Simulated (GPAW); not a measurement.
# KTiS2 (R-3m): the Ti L₃ absorption edge, part 2 of 3

Aim: the near-edge shape at the Ti L₃ edge of KTiS2 (R-3m), and what the core hole does to it.

GPAW 26.7.0; X-ray absorption from dipole matrix elements to empty bands, plane-wave PAW LDA.

So far. Step 2 (Ground state of the crystal): The mesh shows no gap, so the system is treated as a metal and the core electron is put at the Fermi level (neutral cell). Step 3 (Spectrum without a core hole, Ti atom 1): Main maxima below 30 eV (height): 0.7 eV (6.79), 2.2 eV (5.09) and 8.2 eV (0.68). At an L edge the dipole rule selects empty d (and weakly s) states on the absorber, and the strong line at the onset measures the empty part of its d band.

**5. Spectrum with XCH, Ti atom 1**

The holes are 7.3 Å apart. In GPAW the data set carries the hole's charge, so charge=0 means a charged cell and charge=-1 a neutral one. The excited electron is kept in the cell, where it fills the lowest empty states and screens the hole. After the field has converged, empty bands are computed with the density fixed and the dipole matrix elements are summed.

Contents of xas.py:

```python
import numpy as np
from ase import Atoms
from ase.parallel import parprint, paropen
from gpaw import GPAW, PW, FermiDirac, Mixer, MixerDif, setup_paths
from gpaw.test import gen
setup_paths.insert(0, '.')
gen('Ti', name='fch2p', xcname='LDA', corehole=(2, 1, 1), write_xml=True)
from gpaw.mpi import world
world.barrier()

atoms = Atoms('Ti4K4S8',
    cell=[[-3.6625559, 6.34373291, 0],
     [3.6625559, 6.34373291, 0],
     [3.6625559, 2.11457764, -7.29687015]],
    scaled_positions=[[0, 0, 0],
     [0.5, 0, 0],
     [0, 0.5, 0],
     [0.5, 0.5, 0],
     [0.5, 0, 0.5],
     [0, 0, 0.5],
     [0.5, 0.5, 0.5],
     [0, 0.5, 0.5],
     [0.729474, 0.541052, 0.188422],
     [0.229474, 0.541052, 0.188422],
     [0.729474, 0.041052, 0.188422],
     [0.229474, 0.041052, 0.188422],
     [0.270526, 0.458948, 0.811578],
     [0.770526, 0.458948, 0.811578],
     [0.270526, 0.958948, 0.811578],
     [0.770526, 0.958948, 0.811578]],
    pbc=True)
atoms.calc = calc = GPAW(legacy_gpaw=True, mode=PW(430, force_complex_dtype=True), xc='LDA', setups={0: 'fch2p'},
    kpts={'size': (3, 3, 3), 'gamma': True}, occupations=FermiDirac(0.1),
    charge=-1, mixer=Mixer(0.1, 5, 50), maxiter=150,
    convergence={'density': 0.0001, 'eigenstates': 1e-6}, txt='scf.txt')
energy = atoms.get_potential_energy() + calc.get_reference_energy()
ef = calc.get_fermi_level()
out = dict(energy=energy, fermi=ef, forces=atoms.get_forces().tolist())
parprint(f'all-electron energy {energy:.4f} eV, Fermi level {ef:.4f} eV')
ev = np.array([[calc.get_eigenvalues(k, s) for k in range(len(calc.get_ibz_k_points()))] for s in range(calc.get_number_of_spins())])
out['homo'], out['lumo'], out['counts'] = ev[ev < ef].max(), ev[ev > ef].min(), sorted(set((ev < ef).sum((0, 2)).tolist()))
out['filled'] = (ev[:, 0] < ef).sum(1).tolist()

from ase.units import Ha
from gpaw.xas import dipole_matrix_elements
nb = int(calc.get_number_of_electrons() / 2) + 224
top, nb = nb, nb + 8 + nb // 12
nscf = calc.fixed_density(kpts={'size': (4, 4, 4), 'gamma': True}, nbands=nb,
    convergence={'bands': top, 'eigenstates': 1e-5}, maxiter=60, txt='nscf.txt')
cell = atoms.cell.array
ops = [cell.T @ U.T @ np.linalg.inv(cell.T) for U in nscf.wfs.kd.symmetry.op_scc]
E = np.arange(-6, 34, 0.1)
fwhm = np.interp(E, [4, 25], [0.9, 3.5])
Y, X, zero, highest = 0, 0, 1e9, 1e9
for spin in range(nscf.get_number_of_spins()):
    wfs = nscf.wfs
    A = dipole_matrix_elements(wfs.setups[0])
    eps = np.zeros((wfs.kd.nibzkpts, nb))
    d = np.zeros((3, A.shape[1], wfs.kd.nibzkpts, nb), complex)
    for kpt in wfs.kpt_u:
        if kpt.s == spin and 0 in kpt.P_ani:
            eps[kpt.k] = kpt.eps_n * Ha
            d[:, :, kpt.k] = (kpt.weight * wfs.nspins / 2) ** 0.5 * np.inner(A, kpt.P_ani[0])
    world.sum(eps)
    world.sum(d)
    T = np.einsum('amkn,bmkn->abkn', d, d.conj()).real
    T = sum(np.einsum('ai,ijkn,bj->abkn', R, T, R) for R in ops) / len(ops)
    empty = eps > ef
    zero, highest = min(zero, eps[empty].min()), min(highest, eps[:, top - 1].min())
    lines = [(eps, T, empty)] if spin == 0 else lines + [(eps, T, empty)]
for eps, T, empty in lines:
    f = np.einsum('aakn->akn', T).reshape(3, -1)
    x = eps.ravel() - zero
    w = np.interp(x, E, fwhm) / 2.35482
    g = np.exp(-0.5 * ((E[:, None] - x) / w) ** 2) / (w * (2 * np.pi) ** 0.5)
    Y = Y + (f * empty.ravel()) @ g.T
    X = X + (f * ~empty.ravel()) @ g.T
out.update(E=E.round(2).tolist(), xas=Y.tolist(), xes=X.tolist(), zero=zero, valid=highest - zero, nk=len(eps), nb=nb)
for i in range(0, len(E), 10):
    parprint(f'{E[i]:7.2f}', *(f'{v:10.3e}' for v in Y[:, i]))
import json
with paropen('out.json', 'w') as f:
    json.dump(out, f)
```

Started as:

```sh
> OMP_NUM_THREADS=1 mpirun -n 4 gpaw python xas.py
```

Numbers of over 12 decimals in the logs are rounded to 6 here.

The log of the run:

```text
Input parameters:
  charge: -1
  convergence: {density: 0.0001,
                eigenstates: 1e-06}
  kpts: {gamma: True,
         size: (3, 3, 3)}
  maxiter: 150
  mixer: {backend: pulay,
          beta: 0.1,
          method: separate,
          nmaxold: 5,
          weight: 50}
  mode: {ecut: 430.0,
         force_complex_dtype: True,
         name: pw}
  occupations: {fixmagmom: False,
                name: fermi-dirac,
                width: 0.1}
  setups: {0: fch2p}

Initialize ...

[... PAW data sets ...]

Reference energy: -244186.708364  # eV

Spin-paired calculation

[... convergence settings ...]
Symmetries present (total): 4
  [... symmetry matrices ...]

27 k-points: 3 x 3 x 3 Monkhorst-Pack grid
10 k-points in the irreducible part of the Brillouin zone
       k-points in crystal coordinates                weights
   0:     0.00000000    0.00000000    0.00000000          1/27
   1:     0.00000000    0.00000000    0.33333333          2/27
   2:     0.33333333   -0.33333333   -0.33333333          2/27
   3:     0.33333333   -0.33333333    0.33333333          4/27
   4:     0.33333333    0.00000000   -0.33333333          4/27
   5:     0.33333333    0.00000000    0.00000000          4/27
   6:     0.33333333    0.00000000    0.33333333          4/27
   7:     0.33333333    0.33333333   -0.33333333          2/27
   8:     0.33333333    0.33333333    0.00000000          2/27
   9:     0.33333333    0.33333333    0.33333333          2/27

Wave functions: Plane wave expansion
  Cutoff energy: 430.000 eV
  Number of coefficients (min, max): 6860, 6913
  Pulay-stress correction: 0.000000 eV/Ang^3 (de/decut=0.000000)
  Using FFTW library
  Wavefunction extrapolation:
    Improved wavefunction reuse through dual PAW basis

Occupation numbers: Fermi-Dirac:
  width: 0.1000  # eV

Eigensolver
   Davidson(niter=2)

Densities:
  Coarse grid: 42*42*42 grid
  Fine grid: 84*84*84 grid
  Total Charge: 0.000000

Density mixing:
  Method: separate
  Backend: pulay
  Linear mixing parameter: 0.1
  old densities: 5
  Width of damping distribution: 1.1
  Damping of long wavelength oscillations: 50

[... Hamiltonian set-up ...]
Number of atoms: 16
Number of atomic orbitals: 104
Number of bands in calculation: 84
Number of valence electrons: 133
Bands to converge: occupied

... initialized

Initializing position-dependent things.

Density initialized from atomic densities
Creating initial wave functions:
  84 bands from LCAO basis set

               Ti
                 S
         Ti       Ti
          S        S
            Ti       K      S
             S
              K       SK       S

                 K       S

Atomic positions and initial magnetic moments

Positions:
   0 Ti     0.000000    0.000000    0.000000    ( 0.0000,  0.0000,  0.0000)
   1 Ti    -1.831278    3.171866    0.000000    ( 0.0000,  0.0000,  0.0000)
   2 Ti     1.831278    3.171866    0.000000    ( 0.0000,  0.0000,  0.0000)
   3 Ti     0.000000    6.343733    0.000000    ( 0.0000,  0.0000,  0.0000)
   4 K      0.000000    4.229155   -3.648435    ( 0.0000,  0.0000,  0.0000)
   5 K      1.831278    1.057289   -3.648435    ( 0.0000,  0.0000,  0.0000)
   6 K      1.831278    7.401022   -3.648435    ( 0.0000,  0.0000,  0.0000)
[...]
13 S      1.831278    9.515599   -5.921979    ( 0.0000,  0.0000,  0.0000)
  14 S      5.493834    9.515599   -5.921979    ( 0.0000,  0.0000,  0.0000)
  15 S      3.662556   12.687466   -5.921979    ( 0.0000,  0.0000,  0.0000)

Unit cell:
           periodic     x           y           z      points  spacing
  1. axis:    yes   -3.662556    6.343733    0.000000    42     0.1451
  2. axis:    yes    3.662556    6.343733    0.000000    42     0.1307
  3. axis:    yes    3.662556    2.114578   -7.296870    42     0.1737

  Lengths:   7.325112   7.325112   8.433864
  Angles:   64.261287  90.000000  60.000000

[...]
iter:  11  -107.682206c  -2.77  -2.05
iter:  12  -107.683502c  -3.20  -2.29
iter:  13  -107.647512c  -3.36  -2.30
iter:  14  -107.644557c  -3.77  -2.68
iter:  15  -107.644559c  -4.51  -2.85
iter:  16  -107.643106c  -4.46  -2.92
iter:  17  -107.643130c  -5.26  -3.53
iter:  18  -107.643142c  -5.67  -3.62
iter:  19  -107.643085c  -6.01c -3.68
iter:  20  -107.643081c  -6.29c -3.84
iter:  21  -107.643081c  -6.84c -4.31c

Converged after 21 iterations.

Dipole moment: (-0.000000, -0.000000, 0.000000) |e|*Ang

Energy contributions relative to reference atoms: (reference = -244186.708364)

Kinetic:        +56.581215
Potential:      -59.916234
External:        +0.000000
XC:            -101.186271
Entropy (-ST):   -0.457801
Local:           -2.892891
SIC:             +0.000000
--------------------------
Free energy:   -107.871982
Extrapolated:  -107.643081

Showing only first 2 kpts
 Kpt  Band  Eigenvalues  Occupancy
  0    64      5.42229    1.99237
  0    65      5.42233    1.99237
  0    66      5.42968    1.99179
  0    67      5.87710    1.46885

  1    64      5.57733    1.96455
  1    65      5.57739    1.96453
  1    66      5.58838    1.96049
[...]
Fermi level: 5.97882

No gap
No difference between direct/indirect transitions

Forces in eV/Ang:
  0 Ti    0.00000    0.00000    0.00000
  1 Ti    0.00000   -0.00000    0.00000
  2 Ti   -0.00000   -0.00000   -0.00000
  3 Ti    0.00000    0.00000    0.00000
  4 K     0.00000    0.00000    0.00000
  5 K     0.00000   -0.00000    0.00000
  6 K     0.00000    0.00000    0.00000
[...]
13 S    -0.03102   -0.01758   -0.36481
 14 S     0.03102   -0.01758   -0.36481
 15 S     0.00000    0.03554   -0.36472
Scalar-relativistic atomic LDA calculation for Ti (Titanium, Z=22)
Core hole in 2p state (2p occupation: 5.0)
600 radial gridpoints.
|------------------------------------------------|
|------------------------------------------------|
[... the atom generator's iteration count ...]

Energy contributions:
-------------------------
Kinetic:     +840.951808
XC:           -38.159691
Potential:  -1637.204215
-------------------------
Total:       -834.412098

state      eigenvalue         ekin         rmax
-----------------------------------------------
1s^2.0 :  -181.064528   235.325042        0.046
2s^2.0 :   -21.363941    42.104594        0.267
2p^5.0 :   -18.159148    41.016682        0.216
3s^2.0 :    -2.935989     9.285554        0.841
3p^6.0 :    -2.056013     8.135234        0.857
3d^2.0 :    -0.698827     5.453742        0.842
4s^2.0 :    -0.456177     1.359564        2.533
4p^0.0 :    -0.296469     0.971318        2.997
-----------------------------------------------
(units: Bohr and Hartree)

Generating PAW setup
Kinetic energy of the core from tauc = 764.206873
Cutoffs:
rc(s)=2.400
rc(p)=2.000
rc(d)=2.000
rc(vbar)=1.800
rc(comp)=2.300
rc(nct)=2.400

Kinetic energy of the core states: 759.942682
Charge: 1.0
Core electrons: 9.0
Valence electrons: 12.0
Pseudo-core charge: 0.000000
Shape function alpha=1.890
Pseudo-electron charge 5.471253
state    eigenvalue         norm
--------------------------------
3s(2) :    -2.935989     0.238035
4s(2) :    -0.456177     1.015353
3p(6) :    -2.056013     0.358445
4p(0) :    -0.296469     0.966031
3d(2) :    -0.698827     0.406904
*d    :     0.301173
--------------------------------

Diagonalizing with gridspacing h=0.050

state   all-electron     PAW
-------------------------------
3s:      -2.935989    -2.936286
3p:      -2.056013    -2.056677
3d:      -0.698827    -0.699422
*f:                   -0.027292
-------------------------------
<dir> UserWarning: Initial realspace grid (36,36,42) inconsistent with symmetries.
  warnings.warn(
<dir> UserWarning: Initial realspace grid (36,36,42) inconsistent with symmetries.
  warnings.warn(
<dir> UserWarning: Initial realspace grid (36,36,42) inconsistent with symmetries.
  warnings.warn(
<dir> UserWarning: Initial realspace grid (36,36,42) inconsistent with symmetries.
  warnings.warn(
<dir> UserWarning: Using symmetrized grid: (42,42,42).

  warnings.warn('Using symmetrized grid: ({},{},{}).\n'.format(*N_c))
<dir> UserWarning: Using symmetrized grid: (42,42,42).

  warnings.warn('Using symmetrized grid: ({},{},{}).\n'.format(*N_c))
<dir> UserWarning: Using symmetrized grid: (42,42,42).

  warnings.warn('Using symmetrized grid: ({},{},{}).\n'.format(*N_c))
<dir> UserWarning: Using symmetrized grid: (42,42,42).

  warnings.warn('Using symmetrized grid: ({},{},{}).\n'.format(*N_c))
all-electron energy -244294.3514 eV, Fermi level 5.9788 eV
[...]
31.00  2.567e-04  2.567e-04  2.564e-04
  32.00  2.477e-04  2.477e-04  2.273e-04
  33.00  2.444e-04  2.444e-04  2.098e-04
```

Elapsed: 9.6 min, on 4 MPI ranks of Arm Neoverse V2, shared host; peak memory 0.78 GiB; 38 min of CPU time.

The Ti L₃ spectrum, Ti atom 1, excited-electron core hole (neutral cell) (energy from the lowest empty level; intensity scaled to a mean of 1 over the first 20 eV; polarised curves are means over the symmetry-equivalent atoms):

| E (eV) | isotropic | ε ⊥ c | ε ∥ c |
| --- | --- | --- | --- |
| -2.0 | 0.00 | 0.00 | 0.00 |
| -0.5 | 1.12 | 1.14 | 1.07 |
| 1.0 | 5.08 | 5.05 | 5.14 |
| 2.5 | 1.18 | 1.11 | 1.33 |
| 4.0 | 0.25 | 0.28 | 0.17 |
| 5.5 | 0.27 | 0.29 | 0.23 |
| 7.0 | 0.48 | 0.49 | 0.47 |
| 8.5 | 0.68 | 0.67 | 0.69 |
| 10.0 | 0.57 | 0.56 | 0.60 |
| 11.5 | 0.35 | 0.34 | 0.36 |
| 13.0 | 0.27 | 0.27 | 0.26 |
| 14.5 | 0.28 | 0.29 | 0.27 |
| 16.0 | 0.31 | 0.33 | 0.28 |
| 17.5 | 0.35 | 0.34 | 0.37 |
| 19.0 | 0.38 | 0.36 | 0.43 |
| 20.5 | 0.35 | 0.34 | 0.38 |
| 22.0 | 0.33 | 0.33 | 0.34 |
| 23.5 | 0.39 | 0.40 | 0.38 |
| 25.0 | 0.42 | 0.44 | 0.39 |
| 26.5 | 0.42 | 0.43 | 0.40 |
| 28.0 | 0.41 | 0.40 | 0.42 |
| 29.5 | 0.41 | 0.40 | 0.44 |
| 31.0 | 0.39 | 0.39 | 0.39 |

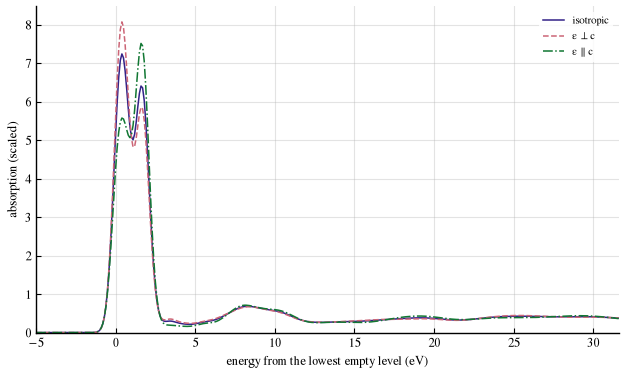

The Ti L₃ edge, Ti atom 1, excited-electron core hole (neutral cell): main maxima at 0.4, 1.6 and 8.3 eV.

Main maxima below 30 eV (height): 0.4 eV (7.24), 1.6 eV (6.41) and 8.3 eV (0.68). 

The total-energy difference is 456.08 eV. Two terms are added: -1.48 eV, since the hole is spin-paired here and a spin-polarised one costs that much less in the free atom (computed apart); −2.13 eV, a third of the tabulated L₂–L₃ splitting, since the scalar-relativistic hole is their mean. The photon energy is then 452.47 eV. The tabulated edge of the element is 453.8 eV. The functional leaves an error of a few eV in such absolute values.

**6. Spectrum with HCH, Ti atom 1**

The holes are 7.3 Å apart. The data set carries half a charge, which charge=0 leaves uncompensated but for the background. Half a hole is Slater's transition state, a compromise that weakens the attraction. After the field has converged, empty bands are computed with the density fixed and the dipole matrix elements are summed.

Changed against the first core-hole run: core hole from full to half.

Changes to xas.py since step 5:

```diff
@@ -6,3 +6,3 @@
 setup_paths.insert(0, '.')
-gen('Ti', name='fch2p', xcname='LDA', corehole=(2, 1, 1), write_xml=True)
+gen('Ti', name='hch2p', xcname='LDA', corehole=(2, 1, 0.5), write_xml=True)
 from gpaw.mpi import world
@@ -31,5 +31,5 @@
     pbc=True)
-atoms.calc = calc = GPAW(legacy_gpaw=True, mode=PW(430, force_complex_dtype=True), xc='LDA', setups={0: 'fch2p'},
+atoms.calc = calc = GPAW(legacy_gpaw=True, mode=PW(430, force_complex_dtype=True), xc='LDA', setups={0: 'hch2p'},
     kpts={'size': (3, 3, 3), 'gamma': True}, occupations=FermiDirac(0.1),
-    charge=-1, mixer=Mixer(0.1, 5, 50), maxiter=150,
+    charge=0, mixer=Mixer(0.1, 5, 50), maxiter=150,
     convergence={'density': 0.0001, 'eigenstates': 1e-6}, txt='scf.txt')
```

The log of the run:

```text
Input parameters:
  convergence: {density: 0.0001,
                eigenstates: 1e-06}
  kpts: {gamma: True,
         size: (3, 3, 3)}
  maxiter: 150
  mixer: {backend: pulay,
          beta: 0.1,
          method: separate,
          nmaxold: 5,
          weight: 50}
  mode: {ecut: 430.0,
         force_complex_dtype: True,
         name: pw}
  occupations: {fixmagmom: False,
                name: fermi-dirac,
[...]
warnings.warn('Using symmetrized grid: ({},{},{}).\n'.format(*N_c))
<dir> UserWarning: Using symmetrized grid: (42,42,42).

  warnings.warn('Using symmetrized grid: ({},{},{}).\n'.format(*N_c))
<dir> UserWarning: Using symmetrized grid: (42,42,42).

  warnings.warn('Using symmetrized grid: ({},{},{}).\n'.format(*N_c))
all-electron energy -244529.5535 eV, Fermi level 5.9180 eV
[...]
32.00  2.588e-04  2.588e-04  2.402e-04
  33.00  2.542e-04  2.543e-04  2.198e-04
[key lines of the parts left out:]
Converged after 21 iterations.
Dipole moment: (-0.000000, -0.000000, 0.000000) |e|*Ang
Free energy:   -102.557814
Fermi level: 5.91795
```

Run time: 9.4 min. Hardware: 4 MPI ranks; peak memory 0.77 GiB.

| E (eV) | first run | this run |
| --- | --- | --- |
| -2.0 | 0.00 | 0.00 |
| -1.0 | 0.06 | 0.05 |
| 0.0 | 5.12 | 4.65 |
| 1.0 | 5.08 | 4.77 |
| 2.0 | 4.73 | 5.66 |
| 3.0 | 0.31 | 0.44 |
| 4.0 | 0.25 | 0.26 |
| 5.0 | 0.23 | 0.23 |
| 6.0 | 0.31 | 0.29 |
| 7.0 | 0.48 | 0.45 |
| 8.0 | 0.67 | 0.65 |
| 9.0 | 0.64 | 0.64 |
| 10.0 | 0.57 | 0.57 |
| 11.0 | 0.44 | 0.45 |
| 12.0 | 0.29 | 0.30 |
| 13.0 | 0.27 | 0.26 |
| 14.0 | 0.28 | 0.27 |
| 15.0 | 0.29 | 0.28 |
| 16.0 | 0.31 | 0.30 |
| 17.0 | 0.34 | 0.33 |
| 18.0 | 0.37 | 0.35 |
| 19.0 | 0.38 | 0.37 |
| 20.0 | 0.37 | 0.36 |
| 21.0 | 0.33 | 0.33 |
| 22.0 | 0.33 | 0.32 |
| 23.0 | 0.37 | 0.35 |
| 24.0 | 0.41 | 0.39 |
| 25.0 | 0.42 | 0.41 |
| 26.0 | 0.42 | 0.41 |
| 27.0 | 0.41 | 0.40 |
| 28.0 | 0.41 | 0.40 |
| 29.0 | 0.41 | 0.40 |
| 30.0 | 0.41 | 0.40 |
| 31.0 | 0.39 | 0.38 |

Against the first run the r.m.s. difference is 18 %. The highest intensity below 24 eV goes from 0.4 eV (7.24) to 0.5 eV (7.33).

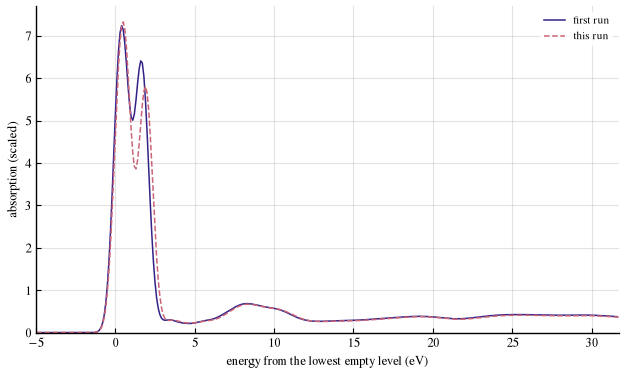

The effect of the change (core hole from full to half).

**7. Cell without a hole, the energy reference**

The cell and mesh change for the next run, so it gets a reference energy of its own.

Contents of scf.py:

```python
import numpy as np
from ase import Atoms
from ase.parallel import parprint, paropen
from gpaw import GPAW, PW, FermiDirac, Mixer, MixerDif, setup_paths
from gpaw.test import gen
setup_paths.insert(0, '.')
gen('Ti', name='nch2p', xcname='LDA', corehole=(2, 1, 0), write_xml=True)
from gpaw.mpi import world
world.barrier()

atoms = Atoms('TiKS2',
    cell=[[1.83127795, 3.17186645, 0],
     [-1.83127795, 3.17186645, 0],
     [0, -2.11457764, 7.29687015]],
    scaled_positions=[[0, 0, 0],
     [0.5, 0.5, 0.5],
     [0.270526, 0.270526, 0.811578],
     [0.729474, 0.729474, 0.188422]],
    pbc=True)
atoms.calc = calc = GPAW(legacy_gpaw=True, mode=PW(430, force_complex_dtype=True), xc='LDA', setups={0: 'nch2p'},
    kpts={'size': (5, 5, 5), 'gamma': True}, occupations=FermiDirac(0.1),
    charge=0, mixer=Mixer(0.1, 5, 50), maxiter=150,
    convergence={'density': 0.0001, 'eigenstates': 1e-6}, txt='scf.txt')
energy = atoms.get_potential_energy() + calc.get_reference_energy()
ef = calc.get_fermi_level()
out = dict(energy=energy, fermi=ef, forces=atoms.get_forces().tolist())
parprint(f'all-electron energy {energy:.4f} eV, Fermi level {ef:.4f} eV')
ev = np.array([[calc.get_eigenvalues(k, s) for k in range(len(calc.get_ibz_k_points()))] for s in range(calc.get_number_of_spins())])
out['homo'], out['lumo'], out['counts'] = ev[ev < ef].max(), ev[ev > ef].min(), sorted(set((ev < ef).sum((0, 2)).tolist()))
out['filled'] = (ev[:, 0] < ef).sum(1).tolist()
import json
with paropen('out.json', 'w') as f:
    json.dump(out, f)
```

Started as:

```sh
> OMP_NUM_THREADS=1 mpirun -n 4 gpaw python scf.py
```

The log of the run:

```text
Input parameters:
  convergence: {density: 0.0001,
                eigenstates: 1e-06}
  kpts: {gamma: True,
         size: (5, 5, 5)}
  maxiter: 150
  mixer: {backend: pulay,
          beta: 0.1,
          method: separate,
          nmaxold: 5,
          weight: 50}
  mode: {ecut: 430.0,
         force_complex_dtype: True,
         name: pw}
  occupations: {fixmagmom: False,
                name: fermi-dirac,
[...]
4s(2) :    -0.168799     0.990650
3p(6) :    -1.425558     0.436626
4p(0) :    -0.056429     0.981035
3d(2) :    -0.164024     0.588737
*d    :     0.835976
--------------------------------

Diagonalizing with gridspacing h=0.050

state   all-electron     PAW
-------------------------------
3s:      -2.287902    -2.288205
3p:      -1.425558    -1.426242
3d:      -0.164024    -0.164519
*f:                    0.065395
-------------------------------
all-electron energy -61187.6269 eV, Fermi level 6.1545 eV
[key lines of the parts left out:]
Converged after 13 iterations.
Dipole moment: (0.000000, 0.000000, -0.000000) |e|*Ang
Free energy:    -23.883581
Fermi level: 6.15447
```

It took 8.8 s on 4 MPI ranks; peak memory 0.2 GiB; 35 s of CPU time.

(Part 2 of 3 ends here.)

[Banner, clock and machine lines of the logs are left out without a mark of their own.]

[Logs are printed without paths, hosts, clocks, repeated set-up lines and the standing remarks that a program may print on its own settings, such as how far it seeks lower states.]

[Hosts, paths, dates, database ids (printed as entryN), source tags and the programs' standing remarks are cut or masked in the printed files.]

[Lists of maxima count a maximum above −3 eV only where it reaches 4 % of the highest in the window and stands out from its surroundings by 2 % of it (1.5 % where it reaches 55 %); shoulders and weaker maxima are passed over, and of the rest the first, up to two pre-edge ones and the few strongest are named.]
